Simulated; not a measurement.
MoN$_{2}$: single-point calculation

The run: single-point calculation of MoN$_{2}$ (6 atoms in the cell). Method and program: DFT PBE, scalar-relativistic, plane waves, PAW, spin-polarised.

The structure derives from a Materials Project entry. Figures and captions count atoms from 1; the log counts them from 0 in places.

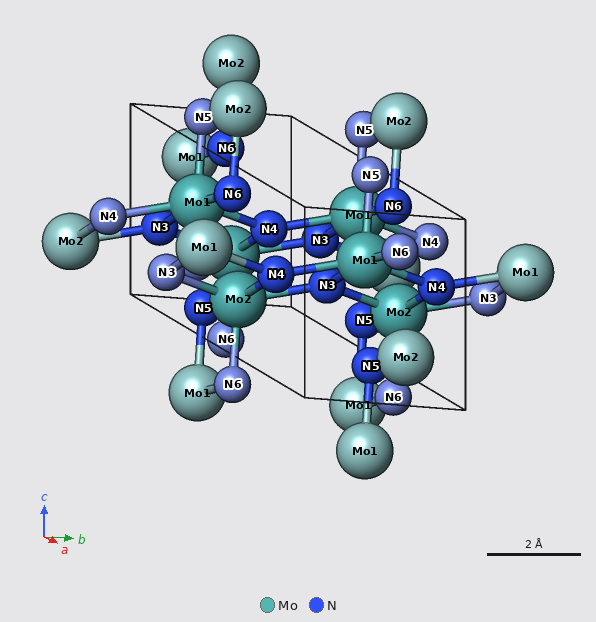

Fig. 1: The input geometry (ball-and-stick view of the cell 2 times as large as that of the calculation, set on its symmetry axes, seen at an oblique angle; neighbours outside the cell are drawn fainter; atoms are numbered from 1 in the order of the input). An atom can appear more than once, as a periodic image. Near neighbours in the periodic cell (some may lie outside the picture): Mo has 5 N at 1.84 to 2.16 Å; N has 3 Mo at 1.97 to 2.16 Å; N has 2 Mo at 1.84 to 2.01 Å.

Key numbers

```json
{"quantity": "outcome", "value": "converged"}
{"quantity": "space group (tolerance 0.01 Å)", "value": "C2/m (12)"}
{"quantity": "electrons treated", "value": "48"}
{"quantity": "free energy", "value": "−11447.5110 eV"}
{"quantity": "Fermi energy", "value": "9.894 eV"}
{"quantity": "gap on the k-point mesh", "value": "none (metallic)"}
{"quantity": "net moment of the cell", "value": "0.00 μB"}
{"quantity": "integrated absolute moment", "value": "0.00 μB"}
{"quantity": "pressure", "value": "−4.01 GPa"}
{"quantity": "largest force (length of the vector)", "value": "0.407 eV/Å"}
{"quantity": "hardware", "value": "2 threads of Intel Xeon @ 2.50GHz (Skylake/Cascade Lake), 189 GiB of memory available, shared host"}
{"quantity": "wall time", "value": "37 s (CPU time 70 s)"}
{"quantity": "peak memory", "value": "0.55 GiB"}
```

Notes

Warnings of the run: some starting moments were not kept.

Input file
```yaml
crystal:
  lattice:
    - [5.364707, -1.869004, 0.0]
    - [5.364707, 1.869004, 0.0]
    - [-1.585762, 0.0, 3.873205]
  atoms:
    - { symbol: Mo, position: [0.383154, 0.383154, 0.692157], spin: 1.0 }
    - { symbol: Mo, position: [0.616846, 0.616846, 0.307843], spin: 1.0 }
    - { symbol: "N", position: [0.166595, 0.166595, 0.44347] }
    - { symbol: "N", position: [0.833405, 0.833405, 0.55653] }
    - { symbol: "N", position: [0.415005, 0.415005, 0.155088] }
    - { symbol: "N", position: [0.584995, 0.584995, 0.844912] }
basis:
  ecutwfc: 420
kpoints:
  mp_grid: { grid: [6, 6, 6] }
hamiltonian:
  xc: pbe
scf:
  occupations: { method: gaussian, width: 0.1 }
  lower_state_search: "off"
output:
  forces: true
  stress: true
  eigenvalues: true
  populations: true
magnetization:
  spin_polarized: true
```

Run as:
```bash
dft run input.yaml --threads 2 --pin off --max-ram 5120MiB --backend cpu --events-out ev --progress --plain --runs-dir out
```

Log
```
Engine: dft, x86_64-unknown-linux-gnu
Pseudopotentials: kind: paw
Pseudopotential: Mo, paw, valence charge 14, recommended cutoff 420 eV (normal), Mo.paw
Pseudopotential: N, paw, valence charge 5, recommended cutoff 420 eV (normal), N.paw
Functional definition: PBE
  parameter kappa = 0.804
  parameter beta = 0.06672455060314922
  exchange = pbe_x(kappa = kappa, mu = beta*pi^2/3)
  correlation = pbe_c(beta = beta)
Crystal: 6 atoms, lattice volume = 77.671 Å³
Basis set: ecut = 420 eV, 1515 PW (Γ), exchange–correlation on 80×80×60 points (8 copies of the dense FFT grid, shifted against one another)
Bands: 31, of which v1, the nominal top of the filled ones, is band 24 counted from 1 (23 counted from 0)
Symmetry: 4 space group operations
Space group: C2/m (ITA 12), of the structure as read, at distance tolerance 4.3e-5 Å
Magnetic group: BNS 12.58 (UNI 65), of the structure as read, at distance tolerance 4.3e-5 Å
k-points: 68 of 216
Non-local potential: Mo, projectors of the file, l = 0: 3, l = 1: 2, l = 2: 2, l = 3: 1
Non-local potential: N, projectors of the file, l = 0: 2, l = 1: 2, l = 2: 1
PAW form: soft (Blöchl's): semilocal exchange-correlation on the pseudo side does not see the compensation charge
PAW one-centre angular grid: Mo, 590 points (default); XC on 64 Gauss nodes
PAW one-centre angular grid: N, 110 points (default); XC on 64 Gauss nodes
Initial density: superposition of atomic densities (chi_scale 0.1, normalization cell, long waves kept (reshape's long-wave potential 0.00 eV rms))
Starting moments: Σ|m| = 2 μB on 2 of 6 sites
Initial wavefunctions: pseudopotential atomic-orbital guess
Functional: x = pbe(κ = 0.804, μ = 0.2195149727645171), c = pbe(β = 0.06672455060314922)
SCF iter   1: F=—  HF=-11459.122134 eV  |F-HF|=—  |Δ(HF+E_count)|=         —  Δρ=1.37e-1 (↑1.37e-1 ↓1.06e-1)  dr2=5.58e1  dr2_m=8.21e-1  M=0.000 μB ∫|m|=0.308 μB  β_m=0.30  ethr=3.10e-3  ⟨swp⟩=5.7  Hψ=16025  notcnv=0
preconditioner: auto → Resta (q_TF=auto, 2.518 Å⁻¹)  ε∞=6.0  [insulator: Δε(μ)=2.861 eV  Ē_g=10.706 eV  σ=0.100 eV  W_gap=1.00  n_scr=18 (ndim 8)  ℏωp=23.8 eV  f_vac=0.002  D(μ)=0.00/eV (n_scr^D=0)  ε∞_Penn≈6.0]
spin=Collinear: Resta preconditioning applied to the charge; magnetization (m = ρ↑ − ρ↓) channel mixes plain (no charge-response kernel on spin).
SCF iter   2: F=—  HF=-11448.066853 eV  |F-HF|=—  |Δ(HF+E_count)|=    1.11e1  Δρ=4.96e-2 (↑4.96e-2 ↓3.40e-2)  dr2=4.33e0  dr2_m=3.66e-1  M=0.014 μB ∫|m|=0.437 μB  β_m=0.30  ethr=3.10e-3  ⟨swp⟩=3.0  Hψ=9916  notcnv=0  defer=240
SCF iter   3: F=—  HF=-11447.570101 eV  |F-HF|=—  |Δ(HF+E_count)|=   4.97e-1  Δρ=3.09e-2 (↑2.57e-2 ↓3.09e-2)  dr2=1.01e0  dr2_m=1.63e-1  M=0.069 μB ∫|m|=0.480 μB  β_m=0.30  ethr=3.10e-3  ⟨swp⟩=2.1  Hψ=7653  notcnv=0  defer=217
SCF iter   4: F=—  HF=-11447.808981 eV  |F-HF|=—  |Δ(HF+E_count)|=   2.39e-1  Δρ=3.18e-2 (↑3.18e-2 ↓2.04e-2)  dr2=2.36e0  dr2_m=1.05e-1  M=0.009 μB ∫|m|=0.341 μB  β_m=0.30  ethr=2.10e-3  ⟨swp⟩=2.3  Hψ=6959  notcnv=0  defer=217
SCF iter   5: F=—  HF=-11447.491017 eV  |F-HF|=—  |Δ(HF+E_count)|=   3.18e-1  Δρ=1.06e-2 (↑6.40e-3 ↓1.06e-2)  dr2=5.22e-2  dr2_m=4.53e-2  M=0.050 μB ∫|m|=0.374 μB  β_m=0.30  ethr=2.10e-3  ⟨swp⟩=2.2  Hψ=7626  notcnv=0  defer=207
SCF iter   6: F=—  HF=-11447.495456 eV  |F-HF|=—  |Δ(HF+E_count)|=   4.44e-3  Δρ=6.78e-3 (↑5.38e-3 ↓6.78e-3)  dr2=6.68e-3  dr2_m=2.53e-2  M=0.042 μB ∫|m|=0.335 μB  β_m=0.30  ethr=1.09e-4  ⟨swp⟩=1.8  Hψ=4546  notcnv=0  defer=207
SCF iter   7: F=—  HF=-11447.502129 eV  |F-HF|=—  |Δ(HF+E_count)|=   6.67e-3  Δρ=5.17e-3 (↑5.17e-3 ↓4.01e-3)  dr2=2.96e-3  dr2_m=1.46e-2  M=0.035 μB ∫|m|=0.298 μB  β_m=0.30  ethr=1.39e-5  ⟨swp⟩=2.3  Hψ=6606  notcnv=0  defer=207
Mixer restart at iter 7: flushing history
spin-set hold released at iteration 7 (site moments contracting): the magnetisation degrees of freedom join the quasi-Newton model from the next iteration; the mixer history was flushed
SCF iter   8: F=—  HF=-11447.504816 eV  |F-HF|=—  |Δ(HF+E_count)|=   2.69e-3  Δρ=3.51e-3 (↑3.47e-3 ↓3.51e-3)  dr2=4.48e-4  dr2_m=8.57e-3  M=0.028 μB ∫|m|=0.269 μB  β_m=0.64  ethr=6.16e-6  ⟨swp⟩=1.5  Hψ=4874  notcnv=0  defer=207
SCF iter   9: F=—  HF=-11447.510792 eV  |F-HF|=—  |Δ(HF+E_count)|=   5.98e-3  Δρ=3.11e-3 (↑3.11e-3 ↓8.91e-4)  dr2=1.29e-2  dr2_m=1.36e-3  M=0.014 μB ∫|m|=0.185 μB  β_m=0.56  ethr=9.34e-7  ⟨swp⟩=2.6  Hψ=7490  notcnv=0  defer=207
SCF iter  10: F=—  HF=-11447.510172 eV  |F-HF|=—  |Δ(HF+E_count)|=   6.21e-4  Δρ=7.61e-4 (↑6.85e-4 ↓7.61e-4)  dr2=4.50e-5  dr2_m=3.67e-4  M=0.005 μB ∫|m|=0.130 μB  β_m=0.78  ethr=9.34e-7  ⟨swp⟩=2.7  Hψ=8640  notcnv=0  defer=207
SCF iter  11: F=—  HF=-11447.510967 eV  |F-HF|=—  |Δ(HF+E_count)|=   7.95e-4  Δρ=4.35e-4 (↑4.35e-4 ↓3.94e-4)  dr2=3.86e-4  dr2_m=5.59e-5  M=0.001 μB ∫|m|=0.050 μB  β_m=0.69  ethr=9.39e-8  ⟨swp⟩=3.1  Hψ=9121  notcnv=0  defer=207
SCF iter  12: F=—  HF=-11447.511002 eV  |F-HF|=—  |Δ(HF+E_count)|=   3.51e-5  Δρ=2.09e-4 (↑2.09e-4 ↓1.48e-4)  dr2=2.64e-5  dr2_m=1.80e-5  M=-0.000 μB ∫|m|=0.021 μB  β_m=0.83  ethr=9.39e-8  ⟨swp⟩=3.1  Hψ=9272  notcnv=0  defer=207
SCF iter  13: F=—  HF=-11447.511010 eV  |F-HF|=—  |Δ(HF+E_count)|=   8.41e-6  Δρ=8.04e-5 (↑8.04e-5 ↓7.32e-5)  dr2=1.60e-6  dr2_m=3.96e-6  M=-0.000 μB ∫|m|=0.009 μB  β_m=0.91  ethr=5.51e-8  ⟨swp⟩=2.0  Hψ=6249  notcnv=0  defer=207
SCF iter  14: F=—  HF=-11447.511019 eV  |F-HF|=—  |Δ(HF+E_count)|=   9.25e-6  Δρ=1.79e-5 (↑1.79e-5 ↓1.68e-5)  dr2=3.46e-7  dr2_m=1.66e-7  M=-0.000 μB ∫|m|=0.002 μB  β_m=0.96  ethr=3.34e-9  ⟨swp⟩=2.7  Hψ=7706  notcnv=0  defer=207
iter 15 did not close the SCF: its close was put off for a magnetic moment that had not settled (scf_convergence_deferred on its scf_iter line)
SCF iter  15: F=-11447.511020 eV  HF=-11447.511020 eV  |F-HF|=2.88e-8  |Δ(HF+E_count)|=   6.01e-7  Δρ=3.26e-6 (↑3.26e-6 ↓2.64e-6)  dr2=3.49e-8  dr2_m=2.16e-9  M=0.000 μB ∫|m|=0.000 μB  β_m=0.98  ethr=2.08e-10  ⟨swp⟩=11.2  Hψ=18994  notcnv=0
iter 16 did not close the SCF: its close was put off for a magnetic moment that had not settled (scf_convergence_deferred on its scf_iter line)
SCF iter  16: F=-11447.511020 eV  HF=-11447.511020 eV  |F-HF|=1.08e-9  |Δ(HF+E_count)|=   4.19e-8  Δρ=6.85e-7 (↑6.85e-7 ↓6.17e-7)  dr2=1.02e-9  dr2_m=1.46e-10  M=0.000 μB ∫|m|=0.000 μB  β_m=0.99  ethr=7.27e-11  ⟨swp⟩=2.0  Hψ=11987  notcnv=0
SCF iter  17: F=-11447.511020 eV  HF=-11447.511020 eV  |F-HF|=4.55e-11  |Δ(HF+E_count)|=   1.44e-9  Δρ=1.73e-7 (↑1.73e-7 ↓1.67e-7)  dr2=5.30e-11  dr2_m=1.13e-11  M=0.000 μB ∫|m|=0.000 μB  ethr=2.13e-12  ⟨swp⟩=1.0  Hψ=10957  notcnv=0
WARN: the starting moments were not kept: the SCF closed with an absolute magnetisation of 5.5e-6 μB, where they sum to 2 μB in size (2 sites). That is at most 0.1 of that sum. Measured as dr2_m measures the in/out step, that magnetisation stands 4.2e-12 eV from none, at or under the dr2_threshold of 1.0e-7 eV: it is no larger than a step whose dr2_m would equal this threshold. The system may hold no moment; this SCF shows only that its start led to no more than that. To try another start: raise the starting moments (crystal.atoms[].spin, magnetization.per_species, magnetization.initial_magnetization, or on a non-collinear deck that types none of these the spinor_matrix: blocks that start its atoms; where the total moment is fixed, keep their sum and leave initial_magnetization as it is; typed ones take the place of any that the run laid by itself, positive ones on a crystal's lanthanoids without a Hubbard term where scf.initial_density.shell_occupations: [] is typed) or, if the notice of its spin-set hold's release reads "site moments contracting" or "site moments show no strong build", lengthen the hold (scf.mixing.spin_hold: { on: { confirm: 4 } }). Each may lead to a state that holds a moment. A second SCF, from the converged charge density, with the starting moments and any scf.initial_density.shell_occupations laid on it anew, would have followed, and was not run: the deck does not ask for one (magnetization.retry_lost_moments is false, the default). To let it run, set magnetization.retry_lost_moments: true and run the deck again, where that key's refused combinations let it; where memory then withholds it, that run's warning says so.
SCF 1 converged in 17 iterations: F = -11447.511020 eV  dr2 = 5.30e-11
  greatest PAW one-centre occupation: 0.998 electrons in one spin orbital (limit 2), on the Mo atom at site 1 (counted from 0), in its partial waves of l = 0
```

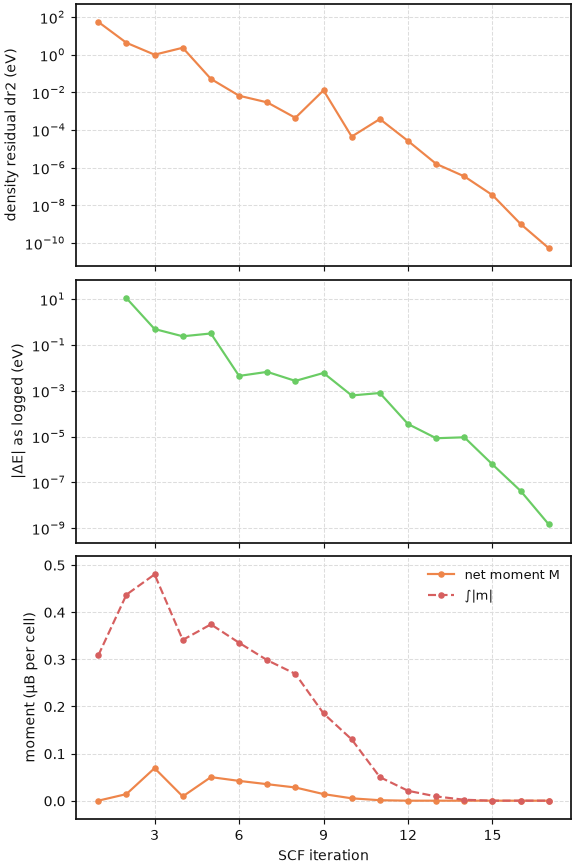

Fig. 2: Convergence of the self-consistent field: density residual dr2, size of the energy change and magnetic moment against the SCF iteration. The residual falls unevenly and jumps up by a factor of two or more 3 times on the way down. The net moment stays at 0.0 μB per cell, and ∫|m| falls to zero.

```
SCF converged after 17 iterations
Magnetization: 0.0000 μB (24.0000 up, 24.0000 down)
Absolute magnetization: 0.0000 μB (∫|ρ↑−ρ↓|, with the PAW one-centre terms)
Spin contamination: 0.0000 ħ² per cell (⟨S²⟩ above its minimum at these occupations)
Per-site moments (μB) at R_I (Å): [(4.2242634382599024e-7, 0.757124361827212), (4.224263437978848e-7, 0.7571243618272121), (3.334027550812395e-7, 0.8115565047943805), (3.334027550600431e-7, 0.8115565047943805), (-8.182936382709564e-7, 0.757124361827212), (-8.182936382949068e-7, 0.7571243618272121)]
Free energy (F): -11447.511020 eV
Harris-Foulkes:  -11447.511020 eV  (|F-HF|=4.55e-11)
Internal energy: -11447.503908 eV  (E = F + TS)
E sigma→0 (E₀):  -11447.507464 eV
Entropy (-TS):   -0.007112 eV (-1.185 meV/atom)
Fermi energy:    9.894185 eV
--- Per-component energies (eV) ---
  E_band       = -390.757516
  E_kinetic    = 1388.401502
  E_local      = -3585.096710  (includes V_loc(G=0)·N_el)
  E_nonlocal   = 464.019456
  E_hartree    = 1228.444547
  E_xc         = -601.851929
  E_vxc        = -755.920837  (∫ρ·V_xc dr)
  E_paw        = -6907.450282  (= ΣΔE_a)
  E_vpaw       = -359.050567  (= ΣTr[D̂ρ^β])
  E_aug_tail   = 0.000453  (compensation charges beyond the density's cutoff)
  E_ewald      = -3433.970944
  E_smearing   = -0.007112  (= −TS)
  E_closure    = -0.000000  (closes the sum)
  Σ components = -11447.511020   (vs F -11447.511020, Δ=0.00e0)
--- Forces (eV/Å), atoms counted from 1 ---
  atom   1  Mo    -0.16040664     0.00000000     0.15375314
  atom   2  Mo     0.16040664     0.00000000    -0.15375314
  atom   3  N      0.07088592     0.00000000    -0.25390767
  atom   4  N     -0.07088592     0.00000000     0.25390767
  atom   5  N      0.30159396     0.00000000    -0.27282949
  atom   6  N     -0.30159396     0.00000000     0.27282949
  max |Σ_I F_I| component: 5.55e-17 eV/Å
--- Stress (GPa, compression-positive) ---
       -3.652966       0.000000      -0.088375
        0.000000      -3.781248       0.000000
       -0.088375       0.000000      -4.588586
  P = ⅓ Tr σ = -4.0076 GPa (-40.076 kbar)
--- Band table (eV; the first three rows and the last of 136) ---
  k-point 0 ↑: bands = ["-52.0138", "-51.9525", "-26.5218", "-26.1001", "-26.0432", "-25.9961", "-25.9811", "-25.9204", "-5.0614", "-3.9863", "-3.5270", "-3.1555", "4.1455", "4.9666", "5.5256", "5.9163", "6.3779", "6.6729", "7.3555", "7.8835", "8.3140", "8.4000", "9.2309", "9.2471", "9.9865", "11.5295", "11.7902", "12.3742", "13.8087", "14.1753", "14.1992"]
  k-point 1 ↑: bands = ["-52.0104", "-51.9557", "-26.5029", "-26.1127", "-26.0452", "-26.0116", "-25.9650", "-25.9355", "-4.9190", "-3.8733", "-3.4889", "-3.1528", "4.1615", "4.7520", "5.0558", "5.8030", "6.5211", "6.7019", "7.1501", "7.1836", "8.1925", "8.9391", "9.1765", "9.3648", "9.8400", "11.0663", "11.9148", "12.4960", "14.0130", "14.3702", "14.5635"]
  k-point 2 ↑: bands = ["-52.0021", "-51.9638", "-26.4598", "-26.1344", "-26.0609", "-26.0265", "-25.9622", "-25.9487", "-4.6206", "-3.6546", "-3.3764", "-3.1424", "3.9994", "4.4565", "4.8187", "5.2376", "5.6260", "6.5109", "6.8591", "7.4207", "8.0379", "8.7196", "9.2349", "9.4873", "10.2753", "10.6678", "12.4851", "12.6589", "13.8533", "14.4944", "14.6023"]
  k-point 67 ↓: bands = ["-52.0103", "-51.9553", "-26.5361", "-26.1602", "-25.9988", "-25.9950", "-25.9761", "-25.9300", "-4.4374", "-3.5031", "-3.3846", "-3.1839", "4.2425", "4.3510", "4.9411", "4.9988", "5.0332", "5.7743", "6.7894", "6.8658", "8.5955", "8.9555", "8.9788", "9.5436", "10.1000", "11.1969", "12.5154", "12.9097", "14.0463", "14.4383", "15.2469"]
--- Löwdin populations: 6 sites ---
  site symbol       q [e]    m [muB]
     0     Mo     12.7496     0.0000
     1     Mo     12.7496     0.0000
     2      N      5.6181     0.0000
     3      N      5.6181     0.0000
     4      N      5.5201    -0.0000
     5      N      5.5201    -0.0000
  spilling = 0.004676 (of n_electrons = 48.000000)
```

File populations.tsv
```
# site	symbol	l	j	q_up	q_dn
# orbitals = lowdin
# n_electrons = 48.000000
# spilling = 0.004676
0	Mo	0_4S	-	0.977845	0.977845
0	Mo	0_5S	-	0.223300	0.223300
0	Mo	1_4P	-	2.982718	2.982718
0	Mo	2_4D	-	2.190933	2.190932
1	Mo	0_4S	-	0.977845	0.977845
1	Mo	0_5S	-	0.223300	0.223300
1	Mo	1_4P	-	2.982718	2.982718
1	Mo	2_4D	-	2.190933	2.190932
2	N	0_2S	-	0.798169	0.798169
2	N	1_2P	-	2.010871	2.010870
3	N	0_2S	-	0.798169	0.798169
3	N	1_2P	-	2.010871	2.010870
4	N	0_2S	-	0.818439	0.818439
4	N	1_2P	-	1.941612	1.941613
5	N	0_2S	-	0.818439	0.818439
5	N	1_2P	-	1.941612	1.941613
```

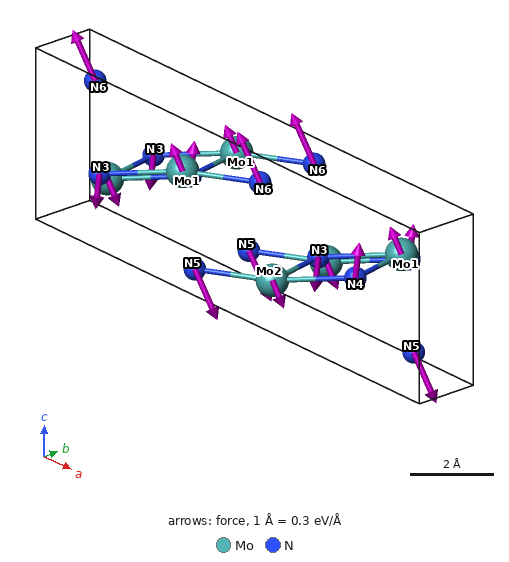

Fig. 3: Forces on the atoms as pink arrows (ball-and-stick view of the cell 2 times as large as that of the calculation, set on its symmetry axes, seen slightly off an axis; atoms are numbered from 1 in the order of the input). The largest act on N5, N6 (0.41 eV/Å); N3, N4 (0.26 eV/Å); Mo1, Mo2 (0.22 eV/Å). The geometry is not a stationary point of this energy.
